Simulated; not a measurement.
Run report: Ge2Si, geometry relaxation (part 1 of 3)

The run: geometry relaxation of Ge2Si (Fddd, 6 atoms in the cell). Method and program: DFT r2SCAN, scalar-relativistic, plane waves, PAW, no spin polarisation.

The structure was made by swapping elements on the sites of another compound; it need not be a known phase. It belongs to a series of runs on one base structure; here: Ti -> Si on all its sites, cell and atoms relaxed.

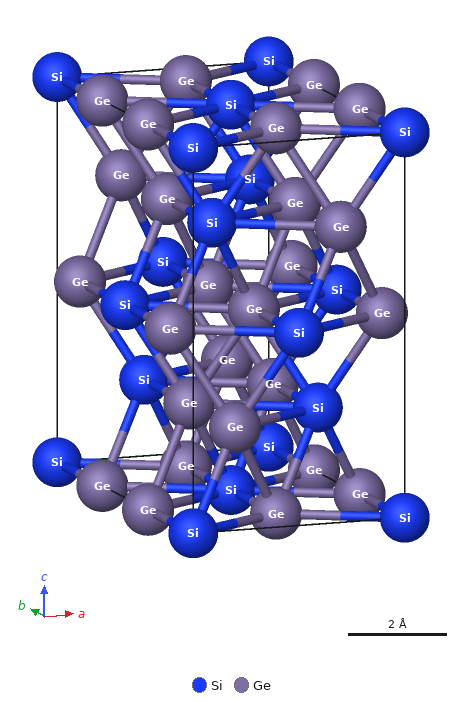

The structure as given in the input (ball-and-stick view of the cell 4 times as large as that of the calculation, set on its symmetry axes, seen slightly off an axis).

### The input
```yaml
crystal:
  lattice:
    - [0.0, 4.0114586679, 3.9496165559]
    - [2.3062920652, 0.0, 3.9496165559]
    - [2.3062920652, 4.0114586679, 0.0]
  atoms:
    - { symbol: Si, position: [0.0, 0.0, 0.0] }
    - { symbol: Si, position: [0.25, 0.25, 0.25] }
    - { symbol: Ge, position: [0.6678956264, 0.6678956264, 0.3321043736] }
    - { symbol: Ge, position: [0.3321043736, 0.3321043736, 0.6678956264] }
    - { symbol: Ge, position: [0.5821043736, 0.5821043736, 0.9178956264] }
    - { symbol: Ge, position: [0.9178956264, 0.9178956264, 0.5821043736] }
basis:
  ecutwfc: 500
kpoints:
  mp_grid: { grid: [6, 6, 6] }
hamiltonian:
  xc: r2scan
scf:
  occupations: { method: gaussian, width: 0.1 }
output:
  forces: true
  stress: true
  eigenvalues: true
relax:
  adjacent_minimum: "off"
  f_tol: 0.05
  max_steps: 60
  cell: { stress_tol: 0.5 }
```

Machine: 1 thread of AMD EPYC (Zen 5), 32 GiB of memory available, shared host.

Launched with:
```bash
dft run input.yaml --threads 1 --pin off --max-ram 2560MiB --backend cpu --events-out ev --progress --plain --runs-dir out
```

### What the program printed
```
Engine: dft, x86_64-unknown-linux-gnu
Pseudopotentials: kind: paw
Pseudopotential: Si, paw, valence charge 4, recommended cutoff 500 eV (meta_gga), Si.paw
Pseudopotential: Ge, paw, valence charge 14, recommended cutoff 500 eV (meta_gga), Ge.paw
Functional definition: r2SCAN
  parameter k0 = 0.174
  parameter k1 = 0.065
  parameter a1 = 4.9479
  exchange = r2scan_x(k0 = k0, k1 = k1, a1 = a1)
  correlation = r2scan_c
Crystal: 6 atoms, lattice volume = 73.081 Å³
Basis set: ecut = 500 eV, 1889 PW (Γ), exchange–correlation on 180×144×144 points (64 copies of the dense FFT grid, shifted against one another)
Bands: 39, of which v1, the nominal top of the filled ones, is band 32 counted from 1 (31 counted from 0)
Symmetry: 8 space group operations
Space group: Fddd (ITA 70), of the structure as read, at distance tolerance 4.2e-5 Å
k-points: 46 of 216
Non-local potential: Si, projectors of the file, l = 0: 2, l = 1: 2, l = 2: 2
Non-local potential: Ge, projectors of the file, l = 0: 2, l = 1: 2, l = 2: 3, l = 3: 1
PAW form: soft (Blöchl's): semilocal exchange-correlation on the pseudo side does not see the compensation charge
PAW frozen core: Si, regenerated for the run's functional (the file was generated under x = pbe(κ = 0.804, μ = 0.2195149727645171), c = pbe(β = 0.06672455060314922))
PAW frozen core: Ge, regenerated for the run's functional (the file was generated under x = pbe(κ = 0.804, μ = 0.2195149727645171), c = pbe(β = 0.06672455060314922))
PAW one-centre angular grid: Si, 302 points (default); XC on 160 Gauss nodes
PAW one-centre angular grid: Ge, 590 points (default); XC on 160 Gauss nodes
Initial density: superposition of atomic densities (neutral atoms: chi_scale 0, normalization atom), corrected by the library's trained network
Initial wavefunctions: pseudopotential atomic-orbital guess
Functional: x = r2scan, c = r2scan; τ floored in thin density (d = 2e-4 eV/Å³)
SCF iter   1: F=—  HF=-18480.619971 eV  |F-HF|=—  |Δ(HF+E_count)|=         —  Δρ=9.04e-3  dr2=3.36e-2  dr2_τ=5.39e-2  ethr=1.77e-3  ⟨swp⟩=7.0  Hψ=7277  notcnv=0  defer=2
preconditioner: auto → Kerker (q_TF=auto, 2.669 Å⁻¹)  [metal: Δε(μ)=0.046 eV  Ē_g=22.301 eV  σ=0.100 eV  W_gap=0.25  n_scr=16 (ndim 8)  ℏωp=34.7 eV  f_vac=0.000  D(μ)=1.86/eV (n_scr^D=12)]
SCF iter   2: F=—  HF=-18480.699937 eV  |F-HF|=—  |Δ(HF+E_count)|=   8.00e-2  Δρ=4.37e-3  dr2=1.07e-2  dr2_τ=6.39e-5  ethr=5.25e-5  ⟨swp⟩=2.0  Hψ=3889  notcnv=0  defer=67
SCF iter   3: F=—  HF=-18480.699539 eV  |F-HF|=—  |Δ(HF+E_count)|=   3.98e-4  Δρ=3.06e-3  dr2=4.98e-3  dr2_τ=2.62e-5  ethr=1.67e-5  ⟨swp⟩=2.0  Hψ=2647  notcnv=0  defer=67
SCF iter   4: F=—  HF=-18480.699555 eV  |F-HF|=—  |Δ(HF+E_count)|=   1.62e-5  Δρ=4.44e-4  dr2=1.18e-4  dr2_τ=1.26e-6  ethr=7.79e-6  ⟨swp⟩=2.0  Hψ=2037  notcnv=0  defer=67
SCF iter   5: F=—  HF=-18480.699580 eV  |F-HF|=—  |Δ(HF+E_count)|=   2.48e-5  Δρ=9.66e-5  dr2=5.91e-6  dr2_τ=3.41e-8  ethr=1.85e-7  ⟨swp⟩=2.7  Hψ=3234  notcnv=0  defer=67
SCF iter   6: F=—  HF=-18480.699581 eV  |F-HF|=—  |Δ(HF+E_count)|=   1.58e-6  Δρ=2.03e-5  dr2=2.41e-7  dr2_τ=3.77e-9  ethr=9.23e-9  ⟨swp⟩=2.0  Hψ=2290  notcnv=0  defer=67
SCF iter   7: F=-18480.699581 eV  HF=-18480.699581 eV  |F-HF|=2.03e-9  |Δ(HF+E_count)|=   1.86e-7  Δρ=2.67e-6  dr2=4.96e-9  dr2_τ=6.71e-11  ethr=1.56e-10  ⟨swp⟩=8.1  Hψ=7090  notcnv=0
SCF 1 converged in 7 iterations: F = -18480.699581 eV  dr2 = 4.96e-9
  greatest PAW one-centre occupation: 0.998 electrons in one spin orbital (limit 2), on the Ge atom at site 5 (counted from 0), in its partial waves of l = 2
relax step   1: F+E_penalty+E_count = -18480.69958146 eV  Δ(F+E_penalty+E_count) = +0.000e0 eV  max|allowed force component| = 2.727e-1 eV/Å  Δτ_max = 0.0000 Å  P = +62.983 GPa  Ω = 73.081 Å³  (7 SCF iters, dr2 threshold 1.00e-7 eV, accepted)
Crystal: 6 atoms, lattice volume = 83.907 Å³
Basis set: ecut = 500 eV, 2149 PW (Γ), exchange–correlation on 180×144×144 points (64 copies of the dense FFT grid, shifted against one another)
Initial density: handed on by an earlier stage of this run
Initial wavefunctions: those handed on with the density
iter 1 solved again at ethr=3.30e-5 eV; its pass at ethr=3.10e-3 eV (dr2=2.11e-2 eV) is discarded
SCF iter   1: F=—  HF=-18483.120246 eV  |F-HF|=—  |Δ(HF+E_count)|=         —  Δρ=5.91e-3  dr2=2.13e-2  dr2_τ=1.23e-1  ethr=3.30e-5  ⟨swp⟩=1.3  Hψ=10372  notcnv=0
preconditioner: auto → Kerker (q_TF=auto, 2.608 Å⁻¹)  [metal: Δε(μ)=0.023 eV  Ē_g=21.584 eV  σ=0.100 eV  W_gap=0.13  n_scr=18 (ndim 8)  ℏωp=32.4 eV  f_vac=0.000  D(μ)=2.56/eV (n_scr^D=16)]
SCF iter   2: F=—  HF=-18483.743151 eV  |F-HF|=—  |Δ(HF+E_count)|=   6.23e-1  Δρ=4.42e-3  dr2=1.89e-2  dr2_τ=9.44e-5  ethr=3.30e-5  ⟨swp⟩=2.0  Hψ=3589  notcnv=0
SCF iter   3: F=—  HF=-18483.743417 eV  |F-HF|=—  |Δ(HF+E_count)|=   2.65e-4  Δρ=2.25e-3  dr2=4.25e-3  dr2_τ=1.88e-5  ethr=2.96e-5  ⟨swp⟩=2.4  Hψ=2249  notcnv=0
SCF iter   4: F=—  HF=-18483.743741 eV  |F-HF|=—  |Δ(HF+E_count)|=   3.25e-4  Δρ=4.49e-4  dr2=1.22e-4  dr2_τ=3.29e-6  ethr=6.63e-6  ⟨swp⟩=3.0  Hψ=3310  notcnv=0
SCF iter   5: F=—  HF=-18483.743685 eV  |F-HF|=—  |Δ(HF+E_count)|=   5.60e-5  Δρ=1.87e-4  dr2=2.83e-5  dr2_τ=1.65e-7  ethr=1.90e-7  ⟨swp⟩=2.0  Hψ=3276  notcnv=0
SCF iter   6: F=—  HF=-18483.743704 eV  |F-HF|=—  |Δ(HF+E_count)|=   1.82e-5  Δρ=7.61e-5  dr2=5.63e-6  dr2_τ=2.71e-8  ethr=4.43e-8  ⟨swp⟩=2.4  Hψ=3224  notcnv=0
SCF iter   7: F=-18483.743707 eV  HF=-18483.743707 eV  |F-HF|=4.02e-8  |Δ(HF+E_count)|=   3.00e-6  Δρ=2.16e-5  dr2=5.05e-7  dr2_τ=2.42e-9  ethr=9.37e-10  ⟨swp⟩=3.4  Hψ=6436  notcnv=0
SCF 2 converged in 7 iterations: F = -18483.743707 eV  dr2 = 5.05e-7
  greatest PAW one-centre occupation: 0.998 electrons in one spin orbital (limit 2), on the Ge atom at site 4 (counted from 0), in its partial waves of l = 2
relax step   2: F+E_penalty+E_count = -18483.74370664 eV  Δ(F+E_penalty+E_count) = -3.044e0 eV  max|allowed force component| = 1.894e-1 eV/Å  Δτ_max = 0.0089 Å  P = +29.696 GPa  Ω = 83.907 Å³  energy of the carried Pulay correction = -4.169e-3 eV  (7 SCF iters, dr2 threshold 6.00e-7 eV, accepted)
Crystal: 6 atoms, lattice volume = 93.805 Å³
Basis set: ecut = 500 eV, 2377 PW (Γ), exchange–correlation on 180×144×144 points (64 copies of the dense FFT grid, shifted against one another)
iter 1 solved again at ethr=1.88e-5 eV; its pass at ethr=3.10e-3 eV (dr2=1.20e-2 eV) is discarded
SCF iter   1: F=—  HF=-18484.658089 eV  |F-HF|=—  |Δ(HF+E_count)|=         —  Δρ=4.11e-3  dr2=1.23e-2  dr2_τ=6.91e-2  ethr=1.88e-5  ⟨swp⟩=2.2  Hψ=10177  notcnv=0
preconditioner: auto → Kerker (q_TF=auto, 2.560 Å⁻¹)  [metal: Δε(μ)=0.033 eV  Ē_g=21.062 eV  σ=0.100 eV  W_gap=0.19  n_scr=18 (ndim 8)  ℏωp=30.7 eV  f_vac=0.000  D(μ)=2.21/eV (n_scr^D=16)]
SCF iter   2: F=—  HF=-18485.052351 eV  |F-HF|=—  |Δ(HF+E_count)|=   3.94e-1  Δρ=2.90e-3  dr2=9.19e-3  dr2_τ=5.29e-5  ethr=1.88e-5  ⟨swp⟩=2.0  Hψ=3588  notcnv=0
SCF iter   3: F=—  HF=-18485.052566 eV  |F-HF|=—  |Δ(HF+E_count)|=   2.15e-4  Δρ=1.55e-3  dr2=2.37e-3  dr2_τ=9.50e-6  ethr=1.44e-5  ⟨swp⟩=2.2  Hψ=2246  notcnv=0
SCF iter   4: F=—  HF=-18485.052751 eV  |F-HF|=—  |Δ(HF+E_count)|=   1.85e-4  Δρ=3.77e-4  dr2=9.93e-5  dr2_τ=2.20e-6  ethr=3.70e-6  ⟨swp⟩=2.4  Hψ=3213  notcnv=0
SCF iter   5: F=—  HF=-18485.052685 eV  |F-HF|=—  |Δ(HF+E_count)|=   6.57e-5  Δρ=1.33e-4  dr2=1.58e-5  dr2_τ=8.38e-8  ethr=1.55e-7  ⟨swp⟩=2.0  Hψ=3275  notcnv=0
SCF iter   6: F=—  HF=-18485.052701 eV  |F-HF|=—  |Δ(HF+E_count)|=   1.55e-5  Δρ=4.30e-5  dr2=1.66e-6  dr2_τ=1.11e-8  ethr=2.46e-8  ⟨swp⟩=3.0  Hψ=3361  notcnv=0
SCF iter   7: F=-18485.052703 eV  HF=-18485.052703 eV  |F-HF|=5.06e-8  |Δ(HF+E_count)|=   2.16e-6  Δρ=7.51e-6  dr2=6.55e-8  dr2_τ=2.95e-10  ethr=9.37e-10  ⟨swp⟩=6.0  Hψ=6968  notcnv=0
SCF 3 converged in 7 iterations: F = -18485.052703 eV  dr2 = 6.55e-8
relax step   3: F+E_penalty+E_count = -18485.05270290 eV  Δ(F+E_penalty+E_count) = -1.309e0 eV  max|allowed force component| = 1.244e-1 eV/Å  Δτ_max = 0.0114 Å  P = +12.408 GPa  Ω = 93.805 Å³  energy of the carried Pulay correction = -7.512e-3 eV  (7 SCF iters, dr2 threshold 6.00e-7 eV, accepted)
Crystal: 6 atoms, lattice volume = 102.129 Å³
Basis set: ecut = 500 eV, 2615 PW (Γ), exchange–correlation on 180×144×144 points (64 copies of the dense FFT grid, shifted against one another)
iter 1 solved again at ethr=1.39e-5 eV; its pass at ethr=3.10e-3 eV (dr2=8.92e-3 eV) is discarded
SCF iter   1: F=—  HF=-18485.258958 eV  |F-HF|=—  |Δ(HF+E_count)|=         —  Δρ=3.12e-3  dr2=9.28e-3  dr2_τ=3.84e-2  ethr=1.39e-5  ⟨swp⟩=2.0  Hψ=10424  notcnv=0
preconditioner: auto → Kerker (q_TF=auto, 2.524 Å⁻¹)  [metal: Δε(μ)=0.063 eV  Ē_g=20.700 eV  σ=0.100 eV  W_gap=0.33  n_scr=26 (ndim 8)  ℏωp=29.4 eV  f_vac=0.000  D(μ)=2.47/eV (n_scr^D=16)]
SCF iter   2: F=—  HF=-18485.487284 eV  |F-HF|=—  |Δ(HF+E_count)|=   2.28e-1  Δρ=2.01e-3  dr2=4.44e-3  dr2_τ=3.17e-5  ethr=1.39e-5  ⟨swp⟩=2.0  Hψ=3588  notcnv=0
SCF iter   3: F=—  HF=-18485.487374 eV  |F-HF|=—  |Δ(HF+E_count)|=   8.99e-5  Δρ=1.15e-3  dr2=1.32e-3  dr2_τ=6.22e-6  ethr=6.94e-6  ⟨swp⟩=2.1  Hψ=3270  notcnv=0
SCF iter   4: F=—  HF=-18485.487583 eV  |F-HF|=—  |Δ(HF+E_count)|=   2.09e-4  Δρ=2.93e-4  dr2=6.57e-5  dr2_τ=1.36e-6  ethr=2.06e-6  ⟨swp⟩=2.1  Hψ=3182  notcnv=0
SCF iter   5: F=—  HF=-18485.487553 eV  |F-HF|=—  |Δ(HF+E_count)|=   3.06e-5  Δρ=1.08e-4  dr2=1.21e-5  dr2_τ=5.89e-8  ethr=1.03e-7  ⟨swp⟩=2.0  Hψ=3275  notcnv=0
SCF iter   6: F=—  HF=-18485.487563 eV  |F-HF|=—  |Δ(HF+E_count)|=   1.03e-5  Δρ=3.21e-5  dr2=1.20e-6  dr2_τ=6.38e-9  ethr=1.89e-8  ⟨swp⟩=2.1  Hψ=2437  notcnv=0
SCF iter   7: F=-18485.487564 eV  HF=-18485.487564 eV  |F-HF|=3.02e-8  |Δ(HF+E_count)|=   9.76e-7  Δρ=5.76e-6  dr2=3.38e-8  dr2_τ=2.28e-10  ethr=9.37e-10  ⟨swp⟩=5.9  Hψ=7761  notcnv=0
SCF 4 converged in 7 iterations: F = -18485.487564 eV  dr2 = 3.38e-8
relax step   4: F+E_penalty+E_count = -18485.48756397 eV  Δ(F+E_penalty+E_count) = -4.349e-1 eV  max|allowed force component| = 1.250e-1 eV/Å  Δτ_max = 0.0131 Å  P = +3.402 GPa  Ω = 102.129 Å³  energy of the carried Pulay correction = -1.004e-2 eV  (7 SCF iters, dr2 threshold 6.00e-7 eV, accepted)
Crystal: 6 atoms, lattice volume = 104.112 Å³
Basis set: ecut = 500 eV, 2635 PW (Γ), exchange–correlation on 180×144×144 points (64 copies of the dense FFT grid, shifted against one another)
iter 1 solved again at ethr=1.59e-5 eV; its pass at ethr=3.10e-3 eV (dr2=1.02e-2 eV) is discarded
SCF iter   1: F=—  HF=-18485.534838 eV  |F-HF|=—  |Δ(HF+E_count)|=         —  Δρ=2.96e-3  dr2=1.05e-2  dr2_τ=2.16e-2  ethr=1.59e-5  ⟨swp⟩=1.8  Hψ=10065  notcnv=0
preconditioner: auto → Kerker (q_TF=auto, 2.516 Å⁻¹)  [metal: Δε(μ)=0.013 eV  Ē_g=20.611 eV  σ=0.100 eV  W_gap=0.07  n_scr=26 (ndim 8)  ℏωp=29.1 eV  f_vac=0.000  D(μ)=2.96/eV (n_scr^D=16)]
SCF iter   2: F=—  HF=-18485.577824 eV  |F-HF|=—  |Δ(HF+E_count)|=   4.30e-2  Δρ=2.04e-3  dr2=3.81e-3  dr2_τ=1.45e-5  ethr=1.59e-5  ⟨swp⟩=2.0  Hψ=2355  notcnv=0
SCF iter   3: F=—  HF=-18485.577487 eV  |F-HF|=—  |Δ(HF+E_count)|=   3.37e-4  Δρ=4.94e-4  dr2=3.76e-4  dr2_τ=4.11e-6  ethr=5.95e-6  ⟨swp⟩=2.0  Hψ=3274  notcnv=0
SCF iter   4: F=—  HF=-18485.577391 eV  |F-HF|=—  |Δ(HF+E_count)|=   9.65e-5  Δρ=2.20e-4  dr2=5.04e-5  dr2_τ=5.48e-7  ethr=5.88e-7  ⟨swp⟩=2.0  Hψ=3265  notcnv=0
SCF iter   5: F=—  HF=-18485.577382 eV  |F-HF|=—  |Δ(HF+E_count)|=   8.23e-6  Δρ=1.51e-4  dr2=2.40e-5  dr2_τ=8.75e-8  ethr=7.88e-8  ⟨swp⟩=2.0  Hψ=2771  notcnv=0
SCF iter   6: F=—  HF=-18485.577385 eV  |F-HF|=—  |Δ(HF+E_count)|=   3.04e-6  Δρ=2.33e-5  dr2=6.21e-7  dr2_τ=4.59e-9  ethr=3.75e-8  ⟨swp⟩=2.0  Hψ=2359  notcnv=0
SCF iter   7: F=-18485.577386 eV  HF=-18485.577386 eV  |F-HF|=2.75e-8  |Δ(HF+E_count)|=   7.12e-7  Δρ=7.49e-6  dr2=4.68e-8  dr2_τ=8.20e-10  ethr=9.37e-10  ⟨swp⟩=6.5  Hψ=8037  notcnv=0
SCF 5 converged in 7 iterations: F = -18485.577386 eV  dr2 = 4.68e-8
relax step   5: F+E_penalty+E_count = -18485.57738617 eV  Δ(F+E_penalty+E_count) = -8.982e-2 eV  max|allowed force component| = 6.147e-2 eV/Å  Δτ_max = 0.0311 Å  P = +1.596 GPa  Ω = 104.112 Å³  energy of the carried Pulay correction = -1.060e-2 eV  (7 SCF iters, dr2 threshold 6.00e-7 eV, accepted)
Crystal: 6 atoms, lattice volume = 106.432 Å³
Basis set: ecut = 500 eV, 2683 PW (Γ), exchange–correlation on 180×144×144 points (64 copies of the dense FFT grid, shifted against one another)
iter 1 solved again at ethr=8.01e-5 eV; its pass at ethr=3.10e-3 eV (dr2=5.12e-2 eV) is discarded
```

The r2SCAN cell relaxation behind this (6 atoms in its input) needed 70 s (wall time) on one thread of AMD EPYC 9R45 (Zen 5). The machine was shared, and the program was a development build.
